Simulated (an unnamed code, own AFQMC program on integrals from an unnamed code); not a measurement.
**CHAl (singlet): AFQMC on the coupled-cluster ladder at scale of all distances = 1.000, 6-31G**

Aim: compute CHAl (singlet) with auxiliary-field quantum Monte Carlo on the same integrals as coupled cluster, and set the energies side by side.

The runs use the unnamed code, Gaussian basis, and an in-house AFQMC program on its integrals; all values are calculated; 6-31G, frozen cores.

To be run: Full CI; CCSD(T) on RHF; PBE (unrestricted); Full CI; r2SCAN (unrestricted); CCSDT(Q) on RHF; PBE0 (unrestricted); B3LYP (unrestricted); CCSDTQ on RHF; wB97M-V (unrestricted); B2PLYP (unrestricted); Phaseless AFQMC, CISD trial on RHF; Phaseless AFQMC, single-determinant trial on RHF; Free-projection AFQMC, CISD trial on RHF; Phaseless AFQMC, single-determinant trial on RHF; Phaseless AFQMC, first-order trial on RHF; UHF; CCSD(T) on UHF; CCSDT(Q) on UHF; CCSDTQ on UHF; Phaseless AFQMC, CISD trial on UHF; Phaseless AFQMC, single-determinant trial on UHF; Free-projection AFQMC, CISD trial on UHF; Phaseless AFQMC, first-order trial on UHF.

14 further runs of the same task are left out: 2 for a known fault of the program, 12 that didn't finish.

## (1) What is computed

The geometry derives from a PBE0/def2-TZVP stationary point (not a proven minimum). All distances are scaled together.

3 atoms, charge 0, spin multiplicity 1.

Atoms are counted from 1 here; the program's logs count them from 0.

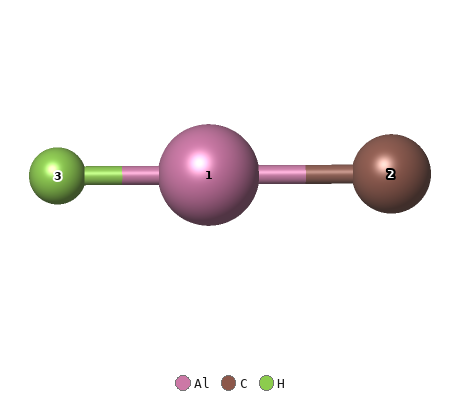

The structure; aluminium pink, carbon brown, hydrogen green; atoms are numbered from 1 in the order of the file.

Geometry (Å):

```xyz
3
CHAl
Al    0.0000    0.0000    0.1108
C     0.0000    0.0000   -1.8127
H     0.0000    0.0000    1.7019
```

## (2) Full CI

in.yaml

```yaml
crystal:
  periodic: [false, false, false]
  atoms:
    - {symbol: Al, position_ang: [0.000000, 0.000000, 0.110806]}
    - {symbol: C, position_ang: [0.000000, 0.000000, -1.812723]}
    - {symbol: H, position_ang: [0.000000, 0.000000, 1.701917]}
basis:
  gaussian: {orbitals: 6-31G}
correlation: {method: fci, electrons: outside_noble_gas}
```

Launch:

```
$ dft run in.yaml --threads 1 --pin off --events-out ev --progress --plain --max-ram 15360MiB --backend cuda --devices 0, --max-vram 18GiB
```

What it wrote (excerpt; [...] marks lines left out):

```text
Functional definition: HF
  name "HF"
  cite "Fock, Z. Phys. 61, 126 (1930) doi:10.1007/BF01340294"
  parent pbe
[...]
501 factors; integrals over basis functions are off by at most 1.2e-7 eV
[...]
mean field -7620.89951820 eV, -280.0628916627 hartree, gradient 3.6e-6 eV, S^2 0.000000; 5 other end points of the search recorded, 0 dependent functions left out; unrestricted orbitals would lower it
[...]
determinant -7620.89951820 eV, -280.0628916627 hartree, with singles and doubles -7624.71268829 eV, -280.2030230787 hartree
determinant -7617.85172124 eV, -279.9508871901 hartree, with singles and doubles -7622.29510070 eV, -280.1141783734 hartree
6 core orbitals not correlated: weight in the atoms' cores, before any rotation towards them, 1.000 or more for the frozen orbitals, at most 0.000 for the correlated occupied ones
reference -7620.89951820 eV, -280.0628916627 hartree; 4, 4 occupied and 14, 14 virtual orbitals, 501 factors
state -7625.01049785 eV, -280.2139673784 hartree
Total energy: -7625.01049785 eV, -280.2139673784 hartree
```

It took 7 s on 1 × NVIDIA H100 80GB HBM3 with 1 thread of AMD EPYC 7R13 (Zen 3), shared host; peak host memory 1.5 GiB.

From the report: 2,341,648 determinants, symmetry A1.

## (3) CCSD(T) on RHF

Edit in.yaml of step 2 so:

```diff
@@ -8,2 +8,3 @@
   gaussian: {orbitals: 6-31G}
-correlation: {method: fci, electrons: outside_noble_gas}
+magnetization: {spin_polarized: false}
+correlation: {method: ccsd_t, electrons: outside_noble_gas, hamiltonian_folder: ham}
```

The command is unchanged.

What it wrote (excerpt; [...] marks lines left out):

```text
Functional definition: HF
  name "HF"
  cite "Fock, Z. Phys. 61, 126 (1930) doi:10.1007/BF01340294"
  parent pbe
[...]
297 factors; integrals over basis functions are off by at most 1.3e-4 eV
[...]
mean field -7620.89943144 eV, -280.0628884744 hartree, gradient 3.4e-6 eV, S^2 0.000000; 5 other end points of the search recorded, 0 dependent functions left out; unrestricted orbitals would lower it
[...]
reference -7620.89943144 eV, -280.0628884744 hartree; 4, 4 occupied and 14, 14 virtual orbitals, 297 factors
second order -3.05229118 eV of doubles, -0.00000000 eV of singles
cycle   1  -3.81330350 eV  change   -1.5e-4 eV  update   3.0e-3
[...]
cycle  12  -3.81519628 eV  change   -5.2e-7 eV  update   2.9e-6
perturbative correction -0.17512586 eV, -0.0064357567 hartree
Total energy: -7624.88975359 eV, -280.2095301085 hartree
```

Wall time 1.8 s (1 × NVIDIA H100 80GB HBM3 with 1 thread of AMD EPYC 7R13 (Zen 3), shared host); peak host memory 1.5 GiB.

From the report: correlation -3.9903 eV; T1 0.031; largest double amplitude 0.18.

This run also writes the integrals to the folder ham.

## (4) PBE (unrestricted)

Edit in.yaml of step 3 so:

```diff
@@ -8,3 +8,4 @@
   gaussian: {orbitals: 6-31G}
-magnetization: {spin_polarized: false}
-correlation: {method: ccsd_t, electrons: outside_noble_gas, hamiltonian_folder: ham}
+magnetization: {spin_polarized: true, initial_magnetization: 0}
+hamiltonian: {xc: {name: PBE}}
+output: {orbitals: {seedname: orbitals}}
```

Launch:

```
$ dft run in.yaml --threads 1 --pin off --events-out ev --progress --plain --max-ram 5120MiB --backend cpu
```

What it wrote (excerpt; [...] marks lines left out):

```text
Functional definition: PBE
  name "PBE"
  cite "Perdew, Burke & Ernzerhof, Phys. Rev. Lett. 77, 3865 (1996) doi:10.1103/PhysRevLett.77.3865"
  parent pbe
[...]
297 factors; integrals over basis functions are off by at most 1.3e-4 eV
[...]
mean field -7637.49508139 eV, -280.6727673610 hartree, gradient 2.0e-5 eV, S^2 1.000000; 11 other end points of the search recorded, 0 dependent functions left out
reference -7637.49511924 eV, -280.6727687520 hartree; 10, 10 occupied and 14, 14 virtual orbitals, 297 factors
Total energy: -7637.49511924 eV, -280.6727687520 hartree
```

Wall time 2.8 s (1 thread of AMD EPYC 7R13 (Zen 3), shared host); peak memory 1.5 GiB.

From the report: ⟨S²⟩ of the determinant 1.000 (pure singlet: 0.00). The determinant is far from a pure spin state, so its energy mixes those of several spin states (harmless only where they are near-degenerate, as at dissociation).

## (5) Full CI

in.yaml

```yaml
hamiltonian:
  integrals:
    folder: ../ham
correlation: {method: fci}
```

Launch:

```
$ dft run in.yaml --threads 1 --pin off --events-out ev --progress --plain --max-ram 15360MiB --backend cuda --devices 0, --max-vram 18GiB
```

What it wrote:

```text
Functional definition: HF
  name "HF"
  cite "Fock, Z. Phys. 61, 126 (1930) doi:10.1007/BF01340294"
  parent pbe
  exchange = exact_x
  correlation = 0
reference -7620.89943144 eV, -280.0628884744 hartree; 4, 4 occupied and 14, 14 virtual orbitals, 297 factors
state -7625.01039006 eV, -280.2139634172 hartree
Total energy: -7625.01039006 eV, -280.2139634172 hartree
```

It took 3.8 s on 1 × NVIDIA H100 80GB HBM3 with 1 thread of AMD EPYC 7R13 (Zen 3), shared host; peak host memory 1.5 GiB.

From the report: 2,341,648 determinants.

## (6) r2SCAN (unrestricted)

in.yaml

```yaml
crystal:
  periodic: [false, false, false]
  atoms:
    - {symbol: Al, position_ang: [0.000000, 0.000000, 0.110806]}
    - {symbol: C, position_ang: [0.000000, 0.000000, -1.812723]}
    - {symbol: H, position_ang: [0.000000, 0.000000, 1.701917]}
basis:
  gaussian: {orbitals: 6-31G}
magnetization: {spin_polarized: true, initial_magnetization: 0}
hamiltonian: {xc: {name: r2SCAN}}
```

Launch:

```
$ dft run in.yaml --threads 1 --pin off --events-out ev --progress --plain --max-ram 5120MiB --backend cpu
```

What it wrote (excerpt; [...] marks lines left out):

```text
Functional definition: r2SCAN
  name "r2SCAN"
  cite "Furness, Kaplan, Ning, Perdew & Sun, J. Phys. Chem. Lett. 11, 8208 (2020) doi:10.1021/acs.jpclett.0c02405"
  cite "Furness, Kaplan, Ning, Perdew & Sun, J. Phys. Chem. Lett. 11, 9248 (2020) doi:10.1021/acs.jpclett.0c03077"
  parent r2scan
[...]
297 factors; integrals over basis functions are off by at most 1.3e-4 eV
[...]
mean field -7641.17193063 eV, -280.8078890782 hartree, gradient 1.2e-5 eV, S^2 1.000001; 11 other end points of the search recorded, 0 dependent functions left out
reference -7641.17194603 eV, -280.8078896442 hartree; 10, 10 occupied and 14, 14 virtual orbitals, 297 factors
Total energy: -7641.17194603 eV, -280.8078896442 hartree
```

Wall time 4.9 s (1 thread of AMD EPYC 7R13 (Zen 3), shared host); peak memory 1.5 GiB.

From the report: ⟨S²⟩ of the determinant 1.000 (pure singlet: 0.00). The determinant is far from a pure spin state, so its energy mixes those of several spin states (harmless only where they are near-degenerate, as at dissociation).

## (7) CCSDT(Q) on RHF

Edit in.yaml of step 6 so:

```diff
@@ -8,3 +8,3 @@
   gaussian: {orbitals: 6-31G}
-magnetization: {spin_polarized: true, initial_magnetization: 0}
-hamiltonian: {xc: {name: r2SCAN}}
+magnetization: {spin_polarized: false}
+correlation: {method: ccsdt_q, electrons: outside_noble_gas}
```

Launch:

```
$ dft run in.yaml --threads 1 --pin off --events-out ev --progress --plain --max-ram 15360MiB --backend cuda --devices 0, --max-vram 18GiB
```

What it wrote (excerpt; [...] marks lines left out):

```text
Functional definition: HF
  name "HF"
  cite "Fock, Z. Phys. 61, 126 (1930) doi:10.1007/BF01340294"
  parent pbe
[...]
501 factors; integrals over basis functions are off by at most 1.2e-7 eV
[...]
mean field -7620.89951820 eV, -280.0628916627 hartree, gradient 3.6e-6 eV, S^2 0.000000; 5 other end points of the search recorded, 0 dependent functions left out; unrestricted orbitals would lower it
[...]
reference -7620.89951820 eV, -280.0628916627 hartree; 4, 4 occupied and 14, 14 virtual orbitals, 501 factors
second order -3.05231900 eV of doubles, -0.00000000 eV of singles
cycle   1  -3.39350554 eV  change   -3.4e-1 eV  update   1.2e-1
[...]
cycle  36  -4.03174895 eV  change   -3.4e-7 eV  update   5.2e-7
perturbative correction -0.04467071 eV, -0.0016416183 hartree
Total energy: -7624.97593786 eV, -280.2126973221 hartree
```

Wall time 3.6 s (1 × NVIDIA H100 80GB HBM3 with 1 thread of AMD EPYC 7R13 (Zen 3), shared host); peak host memory 1.5 GiB.

From the report: correlation -4.0764 eV; T1 0.029; largest double amplitude 0.29.

## (8) PBE0 (unrestricted)

Edit in.yaml of step 7 so:

```diff
@@ -8,3 +8,4 @@
   gaussian: {orbitals: 6-31G}
-magnetization: {spin_polarized: false}
-correlation: {method: ccsdt_q, electrons: outside_noble_gas}
+magnetization: {spin_polarized: true, initial_magnetization: 0}
+hamiltonian: {xc: {name: PBE0}}
+output: {orbitals: {seedname: orbitals}}
```

Launch:

```
$ dft run in.yaml --threads 1 --pin off --events-out ev --progress --plain --max-ram 5120MiB --backend cpu
```

What it wrote (excerpt; [...] marks lines left out):

```text
Functional definition: PBE0
  name "PBE0"
  cite "Adamo & Barone, J. Chem. Phys. 110, 6158 (1999) doi:10.1063/1.478522"
  cite "Perdew, Burke & Ernzerhof, Phys. Rev. Lett. 77, 3865 (1996) doi:10.1103/PhysRevLett.77.3865"
  parent pbe
[...]
297 factors; integrals over basis functions are off by at most 1.3e-4 eV
[...]
mean field -7637.98201329 eV, -280.6906617783 hartree, gradient 1.3e-5 eV, S^2 1.000000; 7 other end points of the search recorded, 0 dependent functions left out
reference -7637.98204149 eV, -280.6906628145 hartree; 10, 10 occupied and 14, 14 virtual orbitals, 297 factors
Total energy: -7637.98204149 eV, -280.6906628145 hartree
```

Run time: 1.7 s. Hardware: 1 thread of AMD EPYC 7R13 (Zen 3), shared host; peak memory 1.5 GiB.

From the report: ⟨S²⟩ of the determinant 1.000 (pure singlet: 0.00). The determinant is far from a pure spin state, so its energy mixes those of several spin states (harmless only where they are near-degenerate, as at dissociation).

## (9) B3LYP (unrestricted)

Edit in.yaml of step 8 so:

```diff
@@ -9,3 +9,2 @@
 magnetization: {spin_polarized: true, initial_magnetization: 0}
-hamiltonian: {xc: {name: PBE0}}
-output: {orbitals: {seedname: orbitals}}
+hamiltonian: {xc: {name: B3LYP}}
```

Launched as before.

What it wrote (excerpt; [...] marks lines left out):

```text
Functional definition: B3LYP
  name "B3LYP"
  cite "Stephens, Devlin, Chabalowski & Frisch, J. Phys. Chem. 98, 11623 (1994) doi:10.1021/j100096a001"
  cite "Becke, Phys. Rev. A 38, 3098 (1988) doi:10.1103/PhysRevA.38.3098"
  cite "Lee, Yang & Parr, Phys. Rev. B 37, 785 (1988) doi:10.1103/PhysRevB.37.785"
  cite "Vosko, Wilk & Nusair, Can. J. Phys. 58, 1200 (1980) doi:10.1139/p80-159"
[...]
297 factors; integrals over basis functions are off by at most 1.3e-4 eV
[...]
mean field -7643.20097847 eV, -280.8824552112 hartree, gradient 2.6e-5 eV, S^2 1.000000; 7 other end points of the search recorded, 0 dependent functions left out
reference -7643.20118489 eV, -280.8824627970 hartree; 10, 10 occupied and 14, 14 virtual orbitals, 297 factors
Total energy: -7643.20118489 eV, -280.8824627970 hartree
```

Wall time 2 s (1 thread of AMD EPYC 7R13 (Zen 3), shared host); peak memory 1.5 GiB.

From the report: ⟨S²⟩ of the determinant 1.000 (pure singlet: 0.00). The determinant is far from a pure spin state, so its energy mixes those of several spin states (harmless only where they are near-degenerate, as at dissociation).

## (10) CCSDTQ on RHF

Edit in.yaml of step 9 so:

```diff
@@ -8,3 +8,3 @@
   gaussian: {orbitals: 6-31G}
-magnetization: {spin_polarized: true, initial_magnetization: 0}
-hamiltonian: {xc: {name: B3LYP}}
+magnetization: {spin_polarized: false}
+correlation: {method: ccsdtq, electrons: outside_noble_gas}
```

Launch:

```
$ dft run in.yaml --threads 1 --pin off --events-out ev --progress --plain --max-ram 15360MiB --backend cuda --devices 0, --max-vram 18GiB
```

What it wrote (excerpt; [...] marks lines left out):

```text
Functional definition: HF
  name "HF"
  cite "Fock, Z. Phys. 61, 126 (1930) doi:10.1007/BF01340294"
  parent pbe
[...]
501 factors; integrals over basis functions are off by at most 1.2e-7 eV
[...]
mean field -7620.89951820 eV, -280.0628916627 hartree, gradient 3.6e-6 eV, S^2 0.000000; 5 other end points of the search recorded, 0 dependent functions left out; unrestricted orbitals would lower it
[...]
reference -7620.89951820 eV, -280.0628916627 hartree; 4, 4 occupied and 14, 14 virtual orbitals, 501 factors
second order -3.05231900 eV of doubles, -0.00000000 eV of singles
cycle   1  -3.39350622 eV  change   -3.4e-1 eV  update   1.2e-1
[...]
cycle  40  -4.10511440 eV  change    4.8e-7 eV  update   4.0e-7
WARN: these amplitudes may be one of several solutions (largest doubles amplitude 0.74, level shift 0.00 eV)
Total energy: -7625.00463260 eV, -280.2137518342 hartree
```

It took 4.5 s on 1 × NVIDIA H100 80GB HBM3 with 1 thread of AMD EPYC 7R13 (Zen 3), shared host; peak host memory 1.5 GiB.

From the report: correlation -4.1051 eV; T1 0.028; largest double amplitude 0.74. The report flags that the cluster equations may have other roots.

## (11) wB97M-V (unrestricted)

Edit in.yaml of step 10 so:

```diff
@@ -8,3 +8,4 @@
   gaussian: {orbitals: 6-31G}
-magnetization: {spin_polarized: false}
-correlation: {method: ccsdtq, electrons: outside_noble_gas}
+magnetization: {spin_polarized: true, initial_magnetization: 0}
+hamiltonian: {xc: {name: wB97M-V}}
+output: {orbitals: {seedname: orbitals}}
```

Launch:

```
$ dft run in.yaml --threads 1 --pin off --events-out ev --progress --plain --max-ram 5120MiB --backend cpu
```

What it wrote (excerpt; [...] marks lines left out):

```text
Functional definition: wB97M-V
  name "wB97M-V"
  cite "Mardirossian & Head-Gordon, J. Chem. Phys. 144, 214110 (2016) doi:10.1063/1.4952647"
  cite "Becke, J. Chem. Phys. 107, 8554 (1997) doi:10.1063/1.475007"
  cite "Vydrov & Van Voorhis, J. Chem. Phys. 133, 244103 (2010) doi:10.1063/1.3521275"
  # Of w^i u^j: cxij and so on, Table III.
[...]
  gx(w, u) = 1 - cx + cx01*u + cx10*w
[...]
297 factors; integrals over basis functions are off by at most 1.3e-4 eV
121 factors; integrals over basis functions are off by at most 3.0e-6 eV
[...]
mean field -7641.40038527 eV, -280.8162846314 hartree, gradient 1.8e-5 eV, S^2 1.000000; 6 other end points of the search recorded, 0 dependent functions left out
reference -7641.40042551 eV, -280.8162861102 hartree; 10, 10 occupied and 14, 14 virtual orbitals, 297 factors
Total energy: -7641.40042551 eV, -280.8162861102 hartree
```

Wall time 7 s (1 thread of AMD EPYC 7R13 (Zen 3), shared host); peak memory 1.5 GiB.

From the report: ⟨S²⟩ of the determinant 1.000 (pure singlet: 0.00). The determinant is far from a pure spin state, so its energy mixes those of several spin states (harmless only where they are near-degenerate, as at dissociation).

## (12) B2PLYP (unrestricted)

Edit in.yaml of step 11 so:

```diff
@@ -9,3 +9,3 @@
 magnetization: {spin_polarized: true, initial_magnetization: 0}
-hamiltonian: {xc: {name: wB97M-V}}
-output: {orbitals: {seedname: orbitals}}
+hamiltonian: {xc: {name: B2PLYP}}
+correlation: {electrons: outside_noble_gas}
```

Same command.

What it wrote (excerpt; [...] marks lines left out):

```text
Functional definition: B2PLYP
  name "B2PLYP"
  cite "Grimme, J. Chem. Phys. 124, 034108 (2006) doi:10.1063/1.2148954"
  cite "Becke, Phys. Rev. A 38, 3098 (1988) doi:10.1103/PhysRevA.38.3098"
  cite "Lee, Yang & Parr, Phys. Rev. B 37, 785 (1988) doi:10.1103/PhysRevB.37.785"
[...]
297 factors; integrals over basis functions are off by at most 1.3e-4 eV
[...]
mean field -7636.50004477 eV, -280.6362004395 hartree, gradient 8.5e-6 eV, S^2 1.000000; 10 other end points of the search recorded, 0 dependent functions left out
6 core orbitals not correlated: weight in the atoms' cores, before any rotation towards them, 1.000 or more for the frozen orbitals, at most 0.000 for the correlated occupied ones
reference -7636.50017404 eV, -280.6362051901 hartree; 4, 4 occupied and 14, 14 virtual orbitals, 297 factors
second order -3.83262945 eV of doubles, -0.00000000 eV of singles
Total energy: -7637.53498399 eV, -280.6742337545 hartree
```

Wall time 2 s (1 thread of AMD EPYC 7R13 (Zen 3), shared host); peak memory 1.5 GiB.

From the report: ⟨S²⟩ of the determinant 1.000 (pure singlet: 0.00). The determinant is far from a pure spin state, so its energy mixes those of several spin states (harmless only where they are near-degenerate, as at dissociation).

## (13) Phaseless AFQMC, CISD trial on RHF

It reads the integrals that the CCSD(T) run on this determinant wrote.

Launch:

```
$ afqmc ham --method phaseless --trial cisd --walkers 4000 --populations 20 --least-time 60 --time-step 0.005 --steps-per-block 50 --equilibration-blocks 28 --max-blocks 4000 --target-error 0.00017 --factor-cut 1e-05 --seed 4602 --release-times 0.24,0.51,0.99,1.62,2.4 --release-step 0.03 --release-every 3 --taylor-order 6
```

What it wrote:

```text
orbitals 18  electrons 4 4  factors 103 of 297
reference energy -280.06288847 Eh
CCSD correlation -0.14020584 Eh in 17 cycles, weight of the determinant in the CISD state 0.8507
energy of the start -280.203102 Eh
 block  time / (1/Eh)  mean weight  energy / Eh
     1     0.250  1.0000  -280.201622
     2     0.500  0.9999  -280.201936
     3     0.750  1.0000  -280.202868
     4     1.000  1.0001  -280.203730
     5     1.250  1.0001  -280.204685
     6     1.500  0.9999  -280.205215
     7     1.750  1.0000  -280.206789
     8     2.000  0.9998  -280.207696
     9     2.250  1.0001  -280.207080
    10     2.500  0.9999  -280.207338
    11     2.750  0.9998  -280.207647
    16     4.000  1.0001  -280.209975
    21     5.250  0.9999  -280.208696
    26     6.500  0.9998  -280.209085
    31     7.750  0.9999  -280.210619
    36     9.000  1.0002  -280.209946
    41    10.250  0.9998  -280.209252
    46    11.500  1.0003  -280.208903
    51    12.750  1.0001  -280.210518
    56    14.000  1.0001  -280.209231
    61    15.250  0.9995  -280.211328
    66    16.500  0.9996  -280.209101
    71    17.750  1.0002  -280.210269
    76    19.000  1.0001  -280.209679
    81    20.250  0.9999  -280.210341
    86    21.500  1.0003  -280.210676
    91    22.750  0.9999  -280.208640
    96    24.000  0.9999  -280.210819
   101    25.250  1.0000  -280.209443
   106    26.500  0.9998  -280.209306
   111    27.750  1.0001  -280.210933
   116    29.000  1.0002  -280.212501
   121    30.250  0.9997  -280.211667
   126    31.500  0.9994  -280.208514
   131    32.750  0.9998  -280.211231
   136    34.000  0.9999  -280.210796
   141    35.250  1.0002  -280.210472
   146    36.500  1.0003  -280.210475
   151    37.750  0.9998  -280.209599
   156    39.000  0.9997  -280.210740
   161    40.250  1.0000  -280.213217
   166    41.500  1.0000  -280.210820
   171    42.750  1.0001  -280.209184
   176    44.000  1.0000  -280.209306
   181    45.250  0.9998  -280.210543
   186    46.500  0.9995  -280.209593
   191    47.750  1.0002  -280.210569
   196    49.000  1.0001  -280.210297
   201    50.250  0.9999  -280.209097
   206    51.500  0.9999  -280.208150
   211    52.750  0.9998  -280.208987
   216    54.000  0.9998  -280.210494
   221    55.250  0.9998  -280.210592
   226    56.500  0.9996  -280.210036
error from the spread of 20 populations
released: time / (1/Eh)  energy / Eh  error  mean overlap
  0.24  -280.210619  0.000150  0.9998
  0.51  -280.210959  0.000131  1.0004
  0.99  -280.211363  0.000136  0.9998
  1.62  -280.211678  0.000125  1.0028
  2.40  -280.212044  0.000131  1.0022
energy -280.210161 +/- 0.000169 Eh
```

Energy -7624.9069 ± 0.0046 eV. Caveats: constraint bias not in the error.

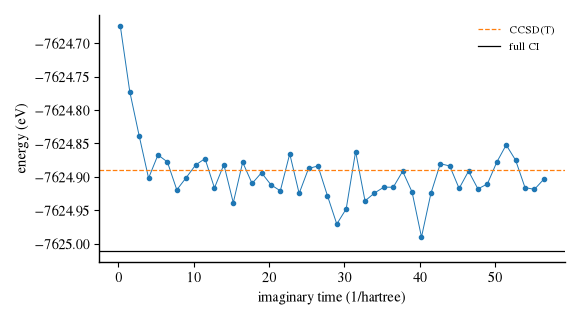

Block energies along the walk.

[end of part 1 of 3]
